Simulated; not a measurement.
# BH (triplet): correlated methods under varied settings at distance B1–H2 = 1.474 Å

Aim: run BH (triplet) at one geometry under a spread of methods and options, and see what each costs and gives.

Method: the settings change from run to run; program: unnamed code, Gaussian basis.

17 further runs of the same task are left out: 10 that didn't finish, 7 set aside as unsound or not needed.

## (1) The system

The geometry derives from a PBE0/def2-TZVP stationary point (not a proven minimum). One bond is set to the value named and the two fragments are kept rigid.

2 atoms, charge 0, spin multiplicity 3.

Atoms are counted from 1 here; the program's logs count them from 0.

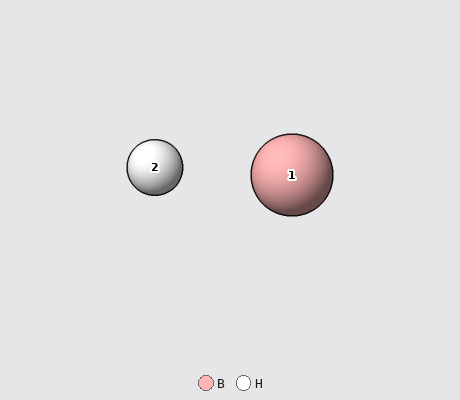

The structure; boron pink, hydrogen white; atoms are numbered from 1 in the order of the file.

## (2) HF/pcseg-2

in.yaml

```yaml
crystal:
  periodic: [false, false, false]
  atoms:
    - {symbol: B, position_ang: [0.000000, 0.000000, 0.000000]}
    - {symbol: H, position_ang: [0.000000, 0.000000, 1.474000]}
basis:
  gaussian: {orbitals: pcseg-2, point_charges: [{charge: -0.50, position_ang: [4.968, -0.559, -0.137]}]}
magnetization: {spin_polarized: true, initial_magnetization: 2}
hamiltonian: {xc: hf}
scf: {lower_state_search: full}
output: {orbitals: {seedname: orbitals}}
```

The run is started by

```sh
> dft run in.yaml --threads 1 --pin off --events-out ev --progress --plain --max-ram 2393MiB
```

Standard output:

```text
Functional definition: HF
  name "HF"
  cite "Fock, Z. Phys. 61, 126 (1930) doi:10.1007/BF01340294"
  parent pbe
  exchange = exact_x
  correlation = 0
283 factors; their error is unknown
mean field evaluation 1: about -681.7394 eV, gradient 6.3e0 eV
mean field evaluation 2: about -682.3827 eV, gradient 3.2e0 eV
mean field evaluation 4: about -682.6860 eV, gradient 7.2e-1 eV
mean field evaluation 8: about -682.7148 eV, gradient 5.6e-2 eV
mean field evaluation 16: about -681.7431 eV, gradient 6.3e0 eV
mean field evaluation 32: about -682.6685 eV, gradient 1.9e-1 eV
mean field evaluation 64: about -682.6391 eV, gradient 7.2e-1 eV
mean field evaluation 96: about -682.2085 eV, gradient 6.0e0 eV
mean field evaluation 128: about -682.6616 eV, gradient 4.7e-3 eV
mean field -682.71972436 eV, -25.0894871062 hartree, gradient 8.7e-6 eV, S^2 2.007335; 6 other end points of the search recorded, 0 dependent functions left out
reference -682.71972436 eV, -25.0894871062 hartree; 4, 2 occupied and 40, 42 virtual orbitals, 283 factors
Total energy: -682.71972436 eV, -25.0894871062 hartree
```

Wall time 0.42 s (1 thread of Arm Neoverse N1, shared host).

From the report: ⟨S²⟩ of the determinant 2.007 (pure triplet: 2.00).

## (3) CCSDT(Q) on ROHF/def2-mTZVP

in.yaml

```yaml
crystal:
  periodic: [false, false, false]
  atoms:
    - {symbol: B, position_ang: [0.000000, 0.000000, 0.000000]}
    - {symbol: H, position_ang: [0.000000, 0.000000, 1.474000]}
basis:
  gaussian: {orbitals: def2-mTZVP}
magnetization: {spin_polarized: false, initial_magnetization: 2}
correlation: {method: ccsdt_q, electrons: outside_noble_gas}
```

Launched as before.

Standard output:

```text
Functional definition: HF
  name "HF"
  cite "Fock, Z. Phys. 61, 126 (1930) doi:10.1007/BF01340294"
  parent pbe
  exchange = exact_x
  correlation = 0
352 factors; integrals over basis functions are off by at most 1.7e-7 eV
mean field evaluation 1: about -681.3660 eV, gradient 6.4e0 eV
mean field evaluation 2: about -681.3668 eV, gradient 6.4e0 eV
mean field evaluation 4: about -682.4561 eV, gradient 2.0e0 eV
mean field evaluation 8: about -682.6126 eV, gradient 6.9e-5 eV
mean field evaluation 16: about -682.6070 eV, gradient 1.2e-1 eV
mean field evaluation 32: about -682.6307 eV, gradient 4.7e-1 eV
mean field -682.61263430 eV, -25.0855516192 hartree, gradient 3.1e-6 eV, S^2 2.000000; 2 other end points of the search recorded, 0 dependent functions left out
mean field evaluation 64: about -682.6557 eV, gradient 1.3e-1 eV
1 core orbitals not correlated: weight in the atoms' cores, before any rotation towards them, 1.000 or more for the frozen orbitals, at most 0.000 for the correlated occupied ones
reference -682.61263430 eV, -25.0855516192 hartree; 3, 1 occupied and 18, 20 virtual orbitals, 352 factors
second order -1.00672858 eV of doubles, -0.02538028 eV of singles
cycle   1  -1.28049846 eV  change   -2.5e-1 eV  update   5.1e-2
cycle   2  -1.47162443 eV  change   -1.9e-1 eV  update   2.9e-2
cycle   3  -1.50663981 eV  change   -3.5e-2 eV  update   1.3e-2
cycle   4  -1.51766092 eV  change   -1.1e-2 eV  update   5.7e-3
cycle   5  -1.51717446 eV  change    4.9e-4 eV  update   2.3e-3
cycle   6  -1.51703371 eV  change    1.4e-4 eV  update   7.2e-4
cycle   7  -1.51756862 eV  change   -5.3e-4 eV  update   3.0e-4
cycle   8  -1.51729038 eV  change    2.8e-4 eV  update   1.1e-4
cycle   9  -1.51736566 eV  change   -7.5e-5 eV  update   3.8e-5
cycle  10  -1.51739278 eV  change   -2.7e-5 eV  update   1.2e-5
cycle  11  -1.51739455 eV  change   -1.8e-6 eV  update   3.7e-6
cycle  12  -1.51739300 eV  change    1.5e-6 eV  update   1.2e-6
cycle  13  -1.51739306 eV  change   -5.3e-8 eV  update   4.1e-7
perturbative correction -0.00025299 eV, -0.0000092973 hartree
Total energy: -684.13028035 eV, -25.1413240828 hartree
```

It took 1.9 s on 1 thread of Arm Neoverse N1, shared host.

From the report: correlation -1.5176 eV; T1 0.036; largest double amplitude 0.06.

## (4) BCCD(T) on UHF/cc-pVTZ

in.yaml

```yaml
crystal:
  periodic: [false, false, false]
  atoms:
    - {symbol: B, position_ang: [0.000000, 0.000000, 0.000000]}
    - {symbol: H, position_ang: [0.000000, 0.000000, 1.474000]}
basis:
  gaussian: {orbitals: cc-pVTZ, point_charges: [{charge: 0.50, position_ang: [3.147, -0.586, 0.338]}]}
magnetization: {spin_polarized: true, initial_magnetization: 2}
correlation: {method: bccd_t, electrons: outside_noble_gas}
scf: {omitted_lower_state_checks: [cluster_reference]}
output: {forces: true}
```

The command is unchanged.

Standard output:

```text
Functional definition: HF
  name "HF"
  cite "Fock, Z. Phys. 61, 126 (1930) doi:10.1007/BF01340294"
  parent pbe
  exchange = exact_x
  correlation = 0
these checks for a lower state are left out or cut short: cluster_reference
251 factors; integrals over basis functions are off by at most 7.7e-4 eV
mean field evaluation 1: about -681.9866 eV, gradient 6.3e0 eV
mean field evaluation 2: about -681.9875 eV, gradient 6.3e0 eV
mean field evaluation 4: about -682.8325 eV, gradient 1.3e0 eV
mean field evaluation 8: about -682.9107 eV, gradient 1.8e-1 eV
mean field evaluation 16: about -682.8344 eV, gradient 1.1e0 eV
mean field evaluation 32: about -682.6843 eV, gradient 1.3e-1 eV
mean field -682.91233657 eV, -25.0965654743 hartree, gradient 4.7e-6 eV, S^2 2.008810; 4 other end points of the search recorded, 0 dependent functions left out
1 core orbitals not correlated: weight in the atoms' cores, before any rotation towards them, 1.000 or more for the frozen orbitals, at most 0.000 for the correlated occupied ones
reference -682.91233657 eV, -25.0965654743 hartree; 3, 1 occupied and 40, 42 virtual orbitals, 251 factors
second order -1.42227797 eV of doubles, -0.00000000 eV of singles
cycle   1  -1.71336439 eV  change   -2.9e-1 eV  update   4.9e-2
cycle   2  -1.86518581 eV  change   -1.5e-1 eV  update   2.4e-2
cycle   3  -1.87930094 eV  change   -1.4e-2 eV  update   1.0e-2
cycle   4  -1.88248058 eV  change   -3.2e-3 eV  update   4.3e-3
cycle   5  -1.88165879 eV  change    8.2e-4 eV  update   1.9e-3
cycle   6  -1.88227618 eV  change   -6.2e-4 eV  update   6.9e-4
cycle   7  -1.88245017 eV  change   -1.7e-4 eV  update   1.9e-4
cycle   8  -1.88234923 eV  change    1.0e-4 eV  update   4.6e-5
cycle   9  -1.88238425 eV  change   -3.5e-5 eV  update   1.4e-5
cycle  10  -1.88238022 eV  change    4.0e-6 eV  update   5.6e-6
cycle  11  -1.88238156 eV  change   -1.3e-6 eV  update   2.2e-6
cycle  12  -1.88238148 eV  change    8.2e-8 eV  update   9.4e-7
cycle  13  -1.88238198 eV  change   -5.0e-7 eV  update   4.0e-7
cycle  14  -1.88238182 eV  change    1.6e-7 eV  update   1.5e-7
cycle  15  -1.88238180 eV  change    2.0e-8 eV  update   5.7e-8
perturbative correction -0.05258986 eV, -0.0019326416 hartree
the calculation of the forces begins
Total energy: -684.84730822 eV, -25.1676743710 hartree
Atom 0 at     0.000000     0.000000     0.000000 Å, force     0.178906    -0.033314     3.083246 eV/Å
Atom 1 at     0.000000     0.000000     1.474000 Å, force    -0.016445     0.003062    -3.058095 eV/Å
Dipole moment:    -0.115551     0.021517     0.041726 e Å
Checks for a lower state left out: cluster_reference
```

Wall time 2.6 s (1 thread of Arm Neoverse N1, shared host).

From the report: ⟨S²⟩ of the determinant 2.009 (pure triplet: 2.00); correlation -1.9350 eV; largest double amplitude 0.06.

## (5) BCCD/x2c-TZVPPall

in.yaml

```yaml
crystal:
  periodic: [false, false, false]
  atoms:
    - {symbol: B, position_ang: [0.000000, 0.000000, 0.000000]}
    - {symbol: H, position_ang: [0.000000, 0.000000, 1.474000]}
basis:
  gaussian: {orbitals: x2c-TZVPPall}
magnetization: {spin_polarized: false, initial_magnetization: 2}
hamiltonian: {xc: {name: B3LYP}}
correlation: {method: bccd, electrons: all}
output: {forces: true}
```

Launched as before.

Standard output:

```text
Functional definition: B3LYP
  name "B3LYP"
  cite "Stephens, Devlin, Chabalowski & Frisch, J. Phys. Chem. 98, 11623 (1994) doi:10.1021/j100096a001"
  cite "Becke, Phys. Rev. A 38, 3098 (1988) doi:10.1103/PhysRevA.38.3098"
  cite "Lee, Yang & Parr, Phys. Rev. B 37, 785 (1988) doi:10.1103/PhysRevB.37.785"
  cite "Vosko, Wilk & Nusair, Can. J. Phys. 58, 1200 (1980) doi:10.1139/p80-159"
  parameter a0 = 0.2
  parameter ax = 0.72
  parameter ac = 0.81
  exchange = (1 - a0 - ax)*slater_x + ax*b88_x + a0*exact_x
  correlation = (1 - ac)*vwn_rpa_c + ac*lyp_c
266 factors; integrals over basis functions are off by at most 7.7e-4 eV
mean field evaluation 1: about -686.7152 eV, gradient 4.6e0 eV
mean field evaluation 2: about -686.7138 eV, gradient 4.6e0 eV
mean field evaluation 4: about -686.8888 eV, gradient 5.4e-1 eV
mean field evaluation 8: about -686.8935 eV, gradient 6.7e-3 eV
mean field evaluation 16: about -686.8935 eV, gradient 4.7e-6 eV
mean field -686.89354324 eV, -25.2428721210 hartree, gradient 4.7e-6 eV, S^2 2.000000; 0 other end points of the search recorded, 0 dependent functions left out
reference -682.71117091 eV, -25.0891727727 hartree; 4, 2 occupied and 41, 43 virtual orbitals, 266 factors
second order -1.95984620 eV of doubles, -0.15553516 eV of singles
cycle   1  -2.41003452 eV  change   -2.9e-1 eV  update   4.4e-2
cycle   2  -2.53009398 eV  change   -1.2e-1 eV  update   1.8e-2
cycle   3  -2.54225050 eV  change   -1.2e-2 eV  update   6.3e-3
cycle   4  -2.54519549 eV  change   -2.9e-3 eV  update   2.9e-3
cycle   5  -2.54611288 eV  change   -9.2e-4 eV  update   1.5e-3
cycle   6  -2.54612484 eV  change   -1.2e-5 eV  update   5.8e-4
cycle   7  -2.54633295 eV  change   -2.1e-4 eV  update   2.0e-4
cycle   8  -2.54628216 eV  change    5.1e-5 eV  update   5.9e-5
cycle   9  -2.54628613 eV  change   -4.0e-6 eV  update   1.9e-5
cycle  10  -2.54628874 eV  change   -2.6e-6 eV  update   7.6e-6
cycle  11  -2.54628862 eV  change    1.2e-7 eV  update   3.0e-6
cycle  12  -2.54628893 eV  change   -3.0e-7 eV  update   9.0e-7
the calculation of the forces begins
mean field evaluation 32: about -682.7112 eV, gradient 8.2e0 eV
Total energy: -685.25745984 eV, -25.1827471648 hartree
Relativity: scalar
Atom 0 at     0.000000     0.000000     0.000000 Å, force     0.000000     0.000000     3.217268 eV/Å
Atom 1 at     0.000000     0.000000     1.474000 Å, force    -0.000000    -0.000000    -3.217268 eV/Å
Dipole moment:     0.000000    -0.000000     0.032065 e Å
```

Run time: 3.6 s. Hardware: 1 thread of Arm Neoverse N1, shared host.

From the report: correlation -2.5463 eV; largest double amplitude 0.05.

## (6) NEVPT4(SD)(4,3)/6-31G*

in.yaml

```yaml
crystal:
  periodic: [false, false, false]
  atoms:
    - {symbol: B, position_ang: [0.000000, 0.000000, 0.000000]}
    - {symbol: H, position_ang: [0.000000, 0.000000, 1.474000]}
basis:
  gaussian: {orbitals: "6-31G*"}
magnetization: {spin_polarized: false, initial_magnetization: 2}
correlation: {method: fic_nevpt4_sd, electrons: outside_noble_gas, active_space: {window: {electrons: 4, orbitals: 3}}}
```

Same command.

Standard output:

```text
Functional definition: HF
  name "HF"
  cite "Fock, Z. Phys. 61, 126 (1930) doi:10.1007/BF01340294"
  parent pbe
  exchange = exact_x
  correlation = 0
171 factors; integrals over basis functions are off by at most 1.2e-3 eV
mean field evaluation 1: about -681.4278 eV, gradient 6.2e0 eV
mean field evaluation 2: about -681.4279 eV, gradient 6.2e0 eV
mean field evaluation 4: about -682.2881 eV, gradient 1.8e0 eV
mean field evaluation 8: about -682.4210 eV, gradient 2.2e-4 eV
mean field evaluation 16: about -682.4210 eV, gradient 6.9e-4 eV
mean field -682.42101809 eV, -25.0785098532 hartree, gradient 5.5e-6 eV, S^2 2.000000; 2 other end points of the search recorded, 0 dependent functions left out
reference -682.42101809 eV, -25.0785098532 hartree; 4, 2 occupied and 13, 15 virtual orbitals, 171 factors
state -682.42101809 eV, -25.0785098532 hartree
state -682.42101809 eV, -25.0785098532 hartree; corrected -683.75647201 eV, -25.1275868797 hartree
Total energy: -683.75647201 eV, -25.1275868797 hartree
```

Wall time 0.27 s (1 thread of Arm Neoverse N1, shared host).

From the report: 4 determinants; active occupations 2.00, 1.00, 1.00.

## (7) CCSDT(Q) on ROHF/6-31G*

in.yaml

```yaml
crystal:
  periodic: [false, false, false]
  atoms:
    - {symbol: B, position_ang: [0.000000, 0.000000, 0.000000]}
    - {symbol: H, position_ang: [0.000000, 0.000000, 1.474000]}
basis:
  gaussian: {orbitals: "6-31G*"}
magnetization: {spin_polarized: false, initial_magnetization: 2}
hamiltonian: {pseudopotentials: {relativity: none}}
correlation: {method: ccsdt_q, electrons: outside_noble_gas}
scf: {lower_state_search: off}
output: {forces: true}
```

Launched as before.

Standard output:

```text
Functional definition: HF
  name "HF"
  cite "Fock, Z. Phys. 61, 126 (1930) doi:10.1007/BF01340294"
  parent pbe
  exchange = exact_x
  correlation = 0
these checks for a lower state are left out or cut short: starts, cluster_reference, orbital_swaps, neighbouring_geometries, increment
270 factors; integrals over basis functions are off by at most 1.0e-7 eV
mean field evaluation 1: about -681.4278 eV, gradient 6.2e0 eV
mean field evaluation 2: about -681.4279 eV, gradient 6.2e0 eV
mean field evaluation 4: about -682.2881 eV, gradient 1.8e0 eV
mean field evaluation 8: about -682.4210 eV, gradient 2.2e-4 eV
mean field -682.42102796 eV, -25.0785102160 hartree, gradient 5.5e-6 eV, S^2 2.000000; 0 other end points of the search recorded, 0 dependent functions left out
1 core orbitals not correlated: weight in the atoms' cores, before any rotation towards them, 1.000 or more for the frozen orbitals, at most 0.000 for the correlated occupied ones
reference -682.42102796 eV, -25.0785102160 hartree; 3, 1 occupied and 13, 15 virtual orbitals, 270 factors
second order -0.99888777 eV of doubles, -0.02620767 eV of singles
cycle   1  -1.27897580 eV  change   -2.5e-1 eV  update   5.1e-2
cycle   2  -1.46266637 eV  change   -1.8e-1 eV  update   2.8e-2
cycle   3  -1.49892293 eV  change   -3.6e-2 eV  update   1.3e-2
cycle   4  -1.50864171 eV  change   -9.7e-3 eV  update   5.4e-3
cycle   5  -1.50822599 eV  change    4.2e-4 eV  update   2.1e-3
cycle   6  -1.50822980 eV  change   -3.8e-6 eV  update   7.3e-4
cycle   7  -1.50860282 eV  change   -3.7e-4 eV  update   2.9e-4
cycle   8  -1.50827952 eV  change    3.2e-4 eV  update   1.0e-4
cycle   9  -1.50844871 eV  change   -1.7e-4 eV  update   3.6e-5
cycle  10  -1.50844711 eV  change    1.6e-6 eV  update   8.4e-6
cycle  11  -1.50845083 eV  change   -3.7e-6 eV  update   2.2e-6
cycle  12  -1.50845034 eV  change    4.8e-7 eV  update   6.1e-7
cycle  13  -1.50845069 eV  change   -3.5e-7 eV  update   2.1e-7
perturbative correction -0.00019552 eV, -0.0000071851 hartree
the calculation of the forces begins
Total energy: -683.92967417 eV, -25.1339519415 hartree
Atom 0 at     0.000000     0.000000     0.000000 Å, force    -0.000000    -0.000000     3.082192 eV/Å
Atom 1 at     0.000000     0.000000     1.474000 Å, force    -0.000000    -0.000000    -3.082192 eV/Å
Dipole moment:    -0.000000    -0.000000     0.020529 e Å
Checks for a lower state left out: starts, cluster_reference, orbital_swaps, neighbouring_geometries, increment
```

Wall time 3 s (1 thread of Arm Neoverse N1, shared host).

From the report: correlation -1.5086 eV; T1 0.036; largest double amplitude 0.10.

## (8) The runs in one table

| level | correlated | functions | energy (eV) | time |
| --- | --- | --- | --- | --- |
| HF/pcseg-2 (beside a point charge) |  | 44 | -682.7197 | 0.42 s |
| CCSDT(Q) on ROHF/def2-mTZVP | outside noble gas | 22 | -684.1303 | 1.9 s |
| BCCD(T) on UHF/cc-pVTZ (beside a point charge) | outside noble gas | 44 | -684.8473 | 2.6 s |
| BCCD/x2c-TZVPPall (on B3LYP orbitals) | all | 45 | -685.2575 | 3.6 s |
| NEVPT4(SD)(4,3)/6-31G* | outside noble gas | 17 | -683.7565 | 0.27 s |
| CCSDT(Q) on ROHF/6-31G* | outside noble gas | 17 | -683.9297 | 3 s |

## (9) Outcome

| quantity | value |
| --- | --- |
| runs | 6 |
| quickest | NEVPT4(SD)(4,3)/6-31G*, 0.27 s |
| slowest | BCCD/x2c-TZVPPall (on B3LYP orbitals), 3.6 s |

Total energies in different bases, with other cores or another treatment of relativity can't be set against each other. BCCD/x2c-TZVPPall (on B3LYP orbitals) took 13 times as long as NEVPT4(SD)(4,3)/6-31G*; the jobs differ in more than the method.
